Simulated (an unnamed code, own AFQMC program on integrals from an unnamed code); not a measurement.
# BGeH4 (doublet): AFQMC on the coupled-cluster ladder at distance Ge1–B2 = 6.555 Å, 6-31G

Aim: compute BGeH4 (doublet) with auxiliary-field quantum Monte Carlo on the same integrals as coupled cluster, and set the energies side by side.

Method: 6-31G, frozen cores; program: unnamed code, Gaussian basis, and an in-house AFQMC program on its integrals; all values are calculated.

To be run: PBE (unrestricted); r2SCAN (unrestricted); PBE0 (unrestricted); B3LYP (unrestricted); wB97M-V (unrestricted); B2PLYP (unrestricted); CCSD(T) on ROHF; CCSDT(Q) on ROHF; Phaseless AFQMC, CISD trial on ROHF; Phaseless AFQMC, single-determinant trial on ROHF; CCSD(T) on UHF; CCSDT(Q) on UHF; Phaseless AFQMC, single-determinant trial on UHF.

1 further run of the same task is left out (it didn't finish).

## (1) What is computed

The geometry derives from a PBE0/def2-TZVP stationary point (not a proven minimum). One bond is set to the value named and the two fragments are kept rigid. No spin-orbit coupling is included. The filled d shell of Ge may be among the frozen orbitals whatever the setting's name suggests; the logs give the count.

6 atoms, charge 0, spin multiplicity 2.

Atoms are counted from 1 here; the program's logs count them from 0.

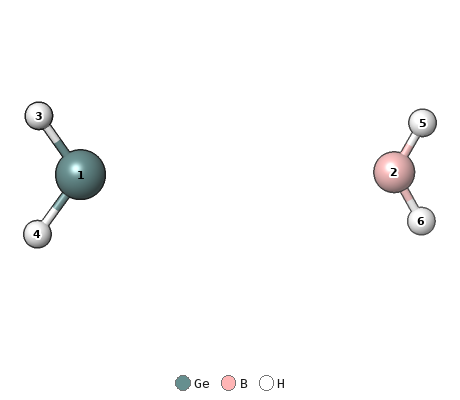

The geometry (germanium teal, boron pink, hydrogen white); atoms are numbered from 1 in the order of the file.

As a file:

```csv
atom,x (Å),y (Å),z (Å)
Ge1,0.00000,0.00000,0.95407
B2,0.00000,0.00000,-5.60093
H3,0.00000,1.25526,1.83872
H4,0.00000,-1.25526,1.83872
H5,0.00000,1.04237,-6.18034
H6,0.00000,-1.04237,-6.18034
```

## (2) PBE (unrestricted)

in.yaml

```yaml
crystal:
  periodic: [false, false, false]
  atoms:
    - {symbol: Ge, position_ang: [0.000000, 0.000000, 0.954072]}
    - {symbol: B, position_ang: [0.000000, 0.000000, -5.600928]}
    - {symbol: H, position_ang: [0.000000, 1.255258, 1.838719]}
    - {symbol: H, position_ang: [0.000000, -1.255258, 1.838719]}
    - {symbol: H, position_ang: [0.000000, 1.042369, -6.180337]}
    - {symbol: H, position_ang: [0.000000, -1.042369, -6.180337]}
basis:
  gaussian: {orbitals: 6-31G}
magnetization: {spin_polarized: true, initial_magnetization: 1}
hamiltonian: {xc: {name: PBE}}
output: {orbitals: {seedname: orbitals}}
```

Command:

```sh
dft run in.yaml --threads 1 --pin off --events-out ev --progress --plain --max-ram 1382MiB
```

Standard output:

```text
Functional definition: PBE
  name "PBE"
  cite "Perdew, Burke & Ernzerhof, Phys. Rev. Lett. 77, 3865 (1996) doi:10.1103/PhysRevLett.77.3865"
  parent pbe
  parameter kappa = 0.804
  parameter beta = 0.06672455060314922
  exchange = pbe_x(kappa = kappa, mu = beta*pi^2/3)
  correlation = pbe_c(beta = beta)
504 factors; integrals over basis functions are off by at most 5.9e-4 eV
mean field evaluation 1: about -57233.3241 eV, gradient 1.1e1 eV
mean field evaluation 2: about -57233.8367 eV, gradient 6.9e0 eV
mean field evaluation 4: about -57234.0141 eV, gradient 2.3e-1 eV
mean field evaluation 8: about -57233.9993 eV, gradient 1.2e-2 eV
mean field evaluation 16: about -57233.9919 eV, gradient 3.2e-1 eV
mean field evaluation 32: about -57233.9994 eV, gradient 6.6e-6 eV
mean field evaluation 64: about -57232.9581 eV, gradient 7.9e-5 eV
mean field -57233.99938109 eV, -2103.3106826569 hartree, gradient 6.6e-6 eV, S^2 0.769795; 10 other end points of the search recorded, 0 dependent functions left out
reference -57233.99942617 eV, -2103.3106843136 hartree; 21, 20 occupied and 25, 26 virtual orbitals, 504 factors
Total energy: -57233.99942617 eV, -2103.3106843136 hartree
```

It took 4.1 s on 1 thread of AMD EPYC 7R43 (Zen 3), shared host.

From the report: ⟨S²⟩ of the determinant 0.770 (pure doublet: 0.75).

## (3) r2SCAN (unrestricted)

Changes to in.yaml since step 2:

```diff
@@ -12,3 +12,2 @@
 magnetization: {spin_polarized: true, initial_magnetization: 1}
-hamiltonian: {xc: {name: PBE}}
-output: {orbitals: {seedname: orbitals}}
+hamiltonian: {xc: {name: r2SCAN}}
```

The command is unchanged.

Standard output (excerpt; [...] marks lines left out):

```text
Functional definition: r2SCAN
  name "r2SCAN"
  cite "Furness, Kaplan, Ning, Perdew & Sun, J. Phys. Chem. Lett. 11, 8208 (2020) doi:10.1021/acs.jpclett.0c02405"
  cite "Furness, Kaplan, Ning, Perdew & Sun, J. Phys. Chem. Lett. 11, 9248 (2020) doi:10.1021/acs.jpclett.0c03077"
  parent r2scan
[...]
504 factors; integrals over basis functions are off by at most 5.9e-4 eV
[...]
mean field -57243.04259896 eV, -2103.6430147839 hartree, gradient 2.3e-5 eV, S^2 1.024333; 11 other end points of the search recorded, 0 dependent functions left out
reference -57243.04261515 eV, -2103.6430153789 hartree; 21, 20 occupied and 25, 26 virtual orbitals, 504 factors
Total energy: -57243.04261515 eV, -2103.6430153789 hartree
```

Run time: 10 s. Hardware: 1 thread of AMD EPYC 7R43 (Zen 3), shared host.

From the report: ⟨S²⟩ of the determinant 1.024 (pure doublet: 0.75).

## (4) PBE0 (unrestricted)

Changes to in.yaml since step 3:

```diff
@@ -12,2 +12,3 @@
 magnetization: {spin_polarized: true, initial_magnetization: 1}
-hamiltonian: {xc: {name: r2SCAN}}
+hamiltonian: {xc: {name: PBE0}}
+output: {orbitals: {seedname: orbitals}}
```

Same command.

Standard output (excerpt; [...] marks lines left out):

```text
Functional definition: PBE0
  name "PBE0"
  cite "Adamo & Barone, J. Chem. Phys. 110, 6158 (1999) doi:10.1063/1.478522"
  cite "Perdew, Burke & Ernzerhof, Phys. Rev. Lett. 77, 3865 (1996) doi:10.1103/PhysRevLett.77.3865"
  parent pbe
[...]
504 factors; integrals over basis functions are off by at most 5.9e-4 eV
[...]
mean field -57235.98835892 eV, -2103.3837762441 hartree, gradient 1.3e-5 eV, S^2 0.867271; 6 other end points of the search recorded, 0 dependent functions left out
reference -57235.98839371 eV, -2103.3837775224 hartree; 21, 20 occupied and 25, 26 virtual orbitals, 504 factors
Total energy: -57235.98839371 eV, -2103.3837775224 hartree
```

It took 3.2 s on 1 thread of AMD EPYC 7R43 (Zen 3), shared host.

From the report: ⟨S²⟩ of the determinant 0.867 (pure doublet: 0.75).

## (5) B3LYP (unrestricted)

Changes to in.yaml since step 4:

```diff
@@ -12,3 +12,2 @@
 magnetization: {spin_polarized: true, initial_magnetization: 1}
-hamiltonian: {xc: {name: PBE0}}
-output: {orbitals: {seedname: orbitals}}
+hamiltonian: {xc: {name: B3LYP}}
```

The command is unchanged.

Standard output (excerpt; [...] marks lines left out):

```text
Functional definition: B3LYP
  name "B3LYP"
  cite "Stephens, Devlin, Chabalowski & Frisch, J. Phys. Chem. 98, 11623 (1994) doi:10.1021/j100096a001"
  cite "Becke, Phys. Rev. A 38, 3098 (1988) doi:10.1103/PhysRevA.38.3098"
  cite "Lee, Yang & Parr, Phys. Rev. B 37, 785 (1988) doi:10.1103/PhysRevB.37.785"
  cite "Vosko, Wilk & Nusair, Can. J. Phys. 58, 1200 (1980) doi:10.1139/p80-159"
[...]
504 factors; integrals over basis functions are off by at most 5.9e-4 eV
[...]
mean field -57246.01884063 eV, -2103.7523896480 hartree, gradient 1.2e-6 eV, S^2 0.750549; 2 other end points of the search recorded, 0 dependent functions left out
reference -57246.01913291 eV, -2103.7524003891 hartree; 21, 20 occupied and 25, 26 virtual orbitals, 504 factors
Total energy: -57246.01913291 eV, -2103.7524003891 hartree
```

It took 2 s on 1 thread of AMD EPYC 7R43 (Zen 3), shared host.

From the report: ⟨S²⟩ of the determinant 0.751 (pure doublet: 0.75).

## (6) wB97M-V (unrestricted)

Changes to in.yaml since step 5:

```diff
@@ -12,2 +12,3 @@
 magnetization: {spin_polarized: true, initial_magnetization: 1}
-hamiltonian: {xc: {name: B3LYP}}
+hamiltonian: {xc: {name: wB97M-V}}
+output: {orbitals: {seedname: orbitals}}
```

The command is unchanged.

Standard output (excerpt; [...] marks lines left out):

```text
Functional definition: wB97M-V
  name "wB97M-V"
  cite "Mardirossian & Head-Gordon, J. Chem. Phys. 144, 214110 (2016) doi:10.1063/1.4952647"
  cite "Becke, J. Chem. Phys. 107, 8554 (1997) doi:10.1063/1.475007"
  cite "Vydrov & Van Voorhis, J. Chem. Phys. 133, 244103 (2010) doi:10.1063/1.3521275"
  # Of w^i u^j: cxij and so on, Table III.
[...]
  gx(w, u) = 1 - cx + cx01*u + cx10*w
  gss(w, u) = css00 + css04*u^4 + css10*w + css20*w^2 + css43*w^4*u^3
  gos(w, u) = cos00 + cos10*w + (cos20 + cos21*u)*w^2 + (cos60 + cos61*u)*w^6
[...]
      + integral(e_c_pw_mod_opposite_spin*gos(b97_w_opposite, b97_u_opposite)) + vv10(b, c)
504 factors; integrals over basis functions are off by at most 5.9e-4 eV
155 factors; integrals over basis functions are off by at most 2.2e-5 eV
[...]
mean field -57240.25933320 eV, -2103.5407316537 hartree, gradient 7.2e-6 eV, S^2 0.750500; 2 other end points of the search recorded, 0 dependent functions left out
reference -57240.25938340 eV, -2103.5407334988 hartree; 21, 20 occupied and 25, 26 virtual orbitals, 504 factors
Total energy: -57240.25938340 eV, -2103.5407334988 hartree
```

Wall time 7.5 s (1 thread of AMD EPYC 7R43 (Zen 3), shared host).

From the report: ⟨S²⟩ of the determinant 0.750 (pure doublet: 0.75).

## (7) B2PLYP (unrestricted)

Changes to in.yaml since step 6:

```diff
@@ -12,3 +12,3 @@
 magnetization: {spin_polarized: true, initial_magnetization: 1}
-hamiltonian: {xc: {name: wB97M-V}}
-output: {orbitals: {seedname: orbitals}}
+hamiltonian: {xc: {name: B2PLYP}}
+correlation: {electrons: outside_noble_gas}
```

Launched as before.

Standard output (excerpt; [...] marks lines left out):

```text
Functional definition: B2PLYP
  name "B2PLYP"
  cite "Grimme, J. Chem. Phys. 124, 034108 (2006) doi:10.1063/1.2148954"
  cite "Becke, Phys. Rev. A 38, 3098 (1988) doi:10.1103/PhysRevA.38.3098"
  cite "Lee, Yang & Parr, Phys. Rev. B 37, 785 (1988) doi:10.1103/PhysRevB.37.785"
[...]
504 factors; integrals over basis functions are off by at most 5.9e-4 eV
[...]
mean field -57230.66849155 eV, -2103.1882747240 hartree, gradient 1.4e-6 eV, S^2 0.910446; 6 other end points of the search recorded, 0 dependent functions left out
15 core orbitals not correlated: weight in the atoms' cores, before any rotation towards them, 0.997 or more for the frozen orbitals, at most 0.002 for the correlated occupied ones
reference -57230.66867857 eV, -2103.1882815969 hartree; 6, 5 occupied and 25, 26 virtual orbitals, 504 factors
second order -2.80785608 eV of doubles, -0.00000000 eV of singles
Total energy: -57231.42679971 eV, -2103.2161420350 hartree
```

Run time: 3.6 s. Hardware: 1 thread of AMD EPYC 7R43 (Zen 3), shared host.

From the report: ⟨S²⟩ of the determinant 0.910 (pure doublet: 0.75).

## (8) CCSD(T) on ROHF

Changes to in.yaml since step 7:

```diff
@@ -11,4 +11,3 @@
   gaussian: {orbitals: 6-31G}
-magnetization: {spin_polarized: true, initial_magnetization: 1}
-hamiltonian: {xc: {name: B2PLYP}}
-correlation: {electrons: outside_noble_gas}
+magnetization: {spin_polarized: false, initial_magnetization: 1}
+correlation: {method: ccsd_t, electrons: outside_noble_gas, hamiltonian_folder: ham}
```

Same command.

Standard output (excerpt; [...] marks lines left out):

```text
Functional definition: HF
  name "HF"
  cite "Fock, Z. Phys. 61, 126 (1930) doi:10.1007/BF01340294"
  parent pbe
[...]
504 factors; integrals over basis functions are off by at most 5.9e-4 eV
[...]
mean field -57194.39542126 eV, -2101.8552639777 hartree, gradient 1.0e-6 eV, S^2 0.750000; 6 other end points of the search recorded, 0 dependent functions left out
[...]
determinant -57194.39542126 eV, -2101.8552639777 hartree, with singles and doubles -57197.56666612 eV, -2101.9718050767 hartree
determinant -57192.74880491 eV, -2101.7947519428 hartree, with singles and doubles -57196.16635714 eV, -2101.9203446709 hartree
determinant -57189.73771995 eV, -2101.6840966117 hartree, with singles and doubles -57195.47961554 eV, -2101.8951073826 hartree
15 core orbitals not correlated: weight in the atoms' cores, before any rotation towards them, 0.998 or more for the frozen orbitals, at most 0.001 for the correlated occupied ones
reference -57194.39542126 eV, -2101.8552639777 hartree; 6, 5 occupied and 25, 26 virtual orbitals, 504 factors
second order -2.26207189 eV of doubles, -0.00646732 eV of singles
cycle   1  -3.17131456 eV  change   -7.0e-5 eV  update   3.7e-4
[...]
cycle   7  -3.17136343 eV  change   -3.8e-6 eV  update   1.1e-6
perturbative correction -0.03380716 eV, -0.0012423902 hartree
Total energy: -57197.60059185 eV, -2101.9730518242 hartree
```

It took 2.8 s on 1 thread of AMD EPYC 7R43 (Zen 3), shared host.

From the report: correlation -3.2052 eV; T1 0.010; largest double amplitude 0.11.

This run also writes the integrals to the folder ham.

## (9) CCSDT(Q) on ROHF

Changes to in.yaml since step 8:

```diff
@@ -12,2 +12,2 @@
 magnetization: {spin_polarized: false, initial_magnetization: 1}
-correlation: {method: ccsd_t, electrons: outside_noble_gas, hamiltonian_folder: ham}
+correlation: {method: ccsdt_q, electrons: outside_noble_gas}
```

Launched as before.

Standard output (excerpt; [...] marks lines left out):

```text
Functional definition: HF
  name "HF"
  cite "Fock, Z. Phys. 61, 126 (1930) doi:10.1007/BF01340294"
  parent pbe
[...]
822 factors; integrals over basis functions are off by at most 1.1e-7 eV
[...]
mean field -57194.39563775 eV, -2101.8552719336 hartree, gradient 5.6e-7 eV, S^2 0.750000; 6 other end points of the search recorded, 0 dependent functions left out
[...]
determinant -57194.39563775 eV, -2101.8552719336 hartree, with singles and doubles -57197.56695232 eV, -2101.9718155943 hartree
determinant -57192.74902096 eV, -2101.7947598827 hartree, with singles and doubles -57196.16663922 eV, -2101.9203550371 hartree
determinant -57189.73790042 eV, -2101.6841032438 hartree, with singles and doubles -57195.47985381 eV, -2101.8951161387 hartree
15 core orbitals not correlated: weight in the atoms' cores, before any rotation towards them, 0.998 or more for the frozen orbitals, at most 0.001 for the correlated occupied ones
reference -57194.39563775 eV, -2101.8552719336 hartree; 6, 5 occupied and 25, 26 virtual orbitals, 822 factors
second order -2.26217249 eV of doubles, -0.00646716 eV of singles
cycle   1  -2.85694651 eV  change   -5.9e-1 eV  update   6.9e-2
[...]
cycle  17  -3.21799924 eV  change   -6.3e-7 eV  update   2.3e-7
perturbative correction -0.00138062 eV, -0.0000507367 hartree
Total energy: -57197.61501761 eV, -2101.9735819611 hartree
```

Wall time 11 s (1 thread of AMD EPYC 7R43 (Zen 3), shared host); peak memory 0.25 GiB.

From the report: correlation -3.2194 eV; T1 0.010; largest double amplitude 0.12.

## (10) Phaseless AFQMC, CISD trial on ROHF

It reads the integrals that the CCSD(T) run on this determinant wrote.

Command:

```sh
afqmc ham --method phaseless --trial cisd --walkers 60 --populations 1 --least-time 40 --time-step 0.005 --steps-per-block 50 --equilibration-blocks 40 --max-blocks 300 --target-error 0.0008 --factor-cut 1e-05 --start spin_pure --seed 4034 --release-times 0.24,0.51,0.99,1.62,2.4 --release-step 0.03 --release-every 4 --taylor-order 6
```

Standard output:

```text
orbitals 31  electrons 6 5  factors 216 of 504
reference energy -2101.85526398 Eh
CCSD correlation -0.11654556 Eh in 10 cycles, weight of the determinant in the CISD state 0.9079
energy of the start -2101.971810 Eh
 block  time / (1/Eh)  mean weight  energy / Eh
     1     0.250  1.0007  -2101.970594
     2     0.500  0.9988  -2101.970466
     3     0.750  1.0004  -2101.970967
     4     1.000  0.9993  -2101.972212
     5     1.250  1.0004  -2101.972229
     6     1.500  1.0006  -2101.972790
     7     1.750  1.0001  -2101.972793
     8     2.000  1.0000  -2101.972402
     9     2.250  1.0001  -2101.971968
    10     2.500  0.9991  -2101.972409
    11     2.750  0.9994  -2101.972462
    16     4.000  0.9992  -2101.971452
    21     5.250  0.9988  -2101.973427
    26     6.500  1.0018  -2101.976477
    31     7.750  0.9995  -2101.971463
    36     9.000  1.0005  -2101.974798
    41    10.250  0.9992  -2101.973581
    46    11.500  0.9989  -2101.972359
    51    12.750  1.0002  -2101.973208
    56    14.000  0.9996  -2101.972390
    61    15.250  1.0009  -2101.971966
    66    16.500  1.0009  -2101.973256
    71    17.750  1.0003  -2101.973060
    76    19.000  1.0006  -2101.971511
    81    20.250  0.9999  -2101.975420
    86    21.500  0.9999  -2101.971963
    91    22.750  0.9998  -2101.972384
    96    24.000  0.9997  -2101.973489
   101    25.250  1.0009  -2101.974712
   106    26.500  0.9995  -2101.972147
   111    27.750  0.9989  -2101.972312
   116    29.000  0.9996  -2101.972897
   121    30.250  0.9990  -2101.972887
   126    31.500  0.9988  -2101.973838
   131    32.750  0.9998  -2101.970978
   136    34.000  1.0001  -2101.972281
   141    35.250  0.9997  -2101.972242
   146    36.500  1.0001  -2101.972220
   151    37.750  1.0003  -2101.972830
   156    39.000  1.0021  -2101.971989
   161    40.250  1.0009  -2101.972402
   166    41.500  1.0005  -2101.973175
   171    42.750  1.0003  -2101.978406
   176    44.000  1.0019  -2101.972407
   181    45.250  0.9994  -2101.971574
   186    46.500  1.0010  -2101.973246
   191    47.750  0.9990  -2101.972991
   196    49.000  1.0030  -2101.973424
blocks merged  error / Eh  count
     1  0.000157  160
     2  0.000203  80
     4  0.000201  40
     8  0.000265  20
    16  0.000253  10
released: time / (1/Eh)  energy / Eh  error  mean overlap
  0.24  -2101.972915  0.000302  1.0118
  0.51  -2101.973291  0.000303  1.0204
  0.99  -2101.973321  0.000179  1.0216
  1.62  -2101.973494  0.000333  1.0356
  2.40  -2101.973282  0.000197  1.0240
energy -2101.973174 +/- 0.000265 Eh
```

Energy -57197.6039 ± 0.0072 eV. The run doesn't count as converged. Caveats: constraint bias not in the error; error not settled.

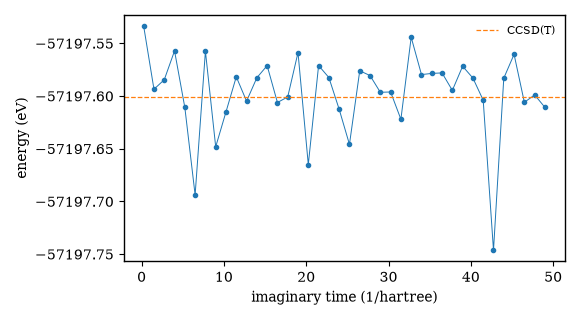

Block energies along the walk.

## (11) Phaseless AFQMC, single-determinant trial on ROHF

It reads the integrals that the CCSD(T) run on this determinant wrote.

Command:

```sh
afqmc ham --method phaseless --trial hf --walkers 120 --populations 1 --least-time 40 --time-step 0.005 --steps-per-block 20 --equilibration-blocks 160 --max-blocks 600 --target-error 0.0024000000000000002 --factor-cut 1e-05 --start spin_pure --seed 6317 --taylor-order 6
```

Standard output:

```text
orbitals 31  electrons 6 5  factors 216 of 504
reference energy -2101.85526398 Eh
CCSD correlation -0.11654556 Eh in 10 cycles, weight of the determinant in the CISD state 0.9079
energy of the start -2101.855264 Eh
 block  time / (1/Eh)  mean weight  energy / Eh
     1     0.100  1.0002  -2101.873053
     2     0.200  1.0000  -2101.886290
     3     0.300  1.0009  -2101.899306
     4     0.400  1.0003  -2101.906086
     5     0.500  0.9998  -2101.912946
     6     0.600  0.9996  -2101.918815
     7     0.700  1.0008  -2101.924296
     8     0.800  1.0007  -2101.931420
     9     0.900  1.0004  -2101.933841
    10     1.000  0.9999  -2101.943588
    15     1.500  1.0005  -2101.958639
    29     2.900  1.0001  -2101.982893
    43     4.300  1.0015  -2101.974641
    57     5.700  0.9994  -2101.969804
    71     7.100  1.0005  -2101.965212
    85     8.500  1.0012  -2101.970738
    99     9.900  1.0007  -2101.975610
   113    11.300  0.9993  -2101.961029
   127    12.700  0.9996  -2101.970831
   141    14.100  0.9994  -2101.971697
   155    15.500  1.0009  -2101.983345
   169    16.900  0.9998  -2101.972955
   183    18.300  0.9999  -2101.987663
   197    19.700  1.0007  -2101.967877
   211    21.100  1.0005  -2101.981417
   225    22.500  1.0009  -2101.975993
   239    23.900  0.9992  -2101.979907
   253    25.300  1.0005  -2101.995040
   267    26.700  1.0008  -2101.975162
   281    28.100  0.9995  -2101.992517
   295    29.500  0.9998  -2101.964949
   309    30.900  1.0000  -2101.962311
   323    32.300  1.0001  -2101.978396
   337    33.700  1.0001  -2101.975709
   351    35.100  0.9979  -2101.972737
   365    36.500  0.9997  -2101.961674
   379    37.900  0.9987  -2101.976835
   393    39.300  1.0004  -2101.966219
   407    40.700  1.0011  -2101.973013
   421    42.100  0.9997  -2101.969909
   435    43.500  0.9995  -2101.969454
   449    44.900  0.9985  -2101.989705
   463    46.300  1.0014  -2101.975342
   477    47.700  1.0005  -2101.981912
   491    49.100  1.0005  -2101.985111
   505    50.500  1.0005  -2101.967431
   519    51.900  1.0004  -2101.995987
   533    53.300  0.9985  -2101.993061
   547    54.700  1.0007  -2101.985907
blocks merged  error / Eh  count
     1  0.000554  400
     2  0.000744  200
     4  0.001008  100
     8  0.001329  50
    16  0.001666  25
    32  0.001671  12
energy -2101.976099 +/- 0.001666 Eh
```

Energy -57197.6835 ± 0.0453 eV. The run doesn't count as converged. Caveats: constraint bias not in the error; error not settled.

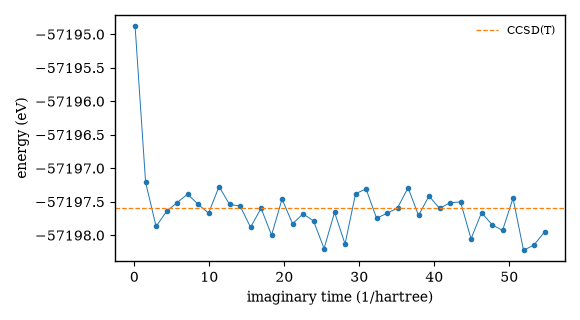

Block energies along the walk.

[end of part 1 of 2]
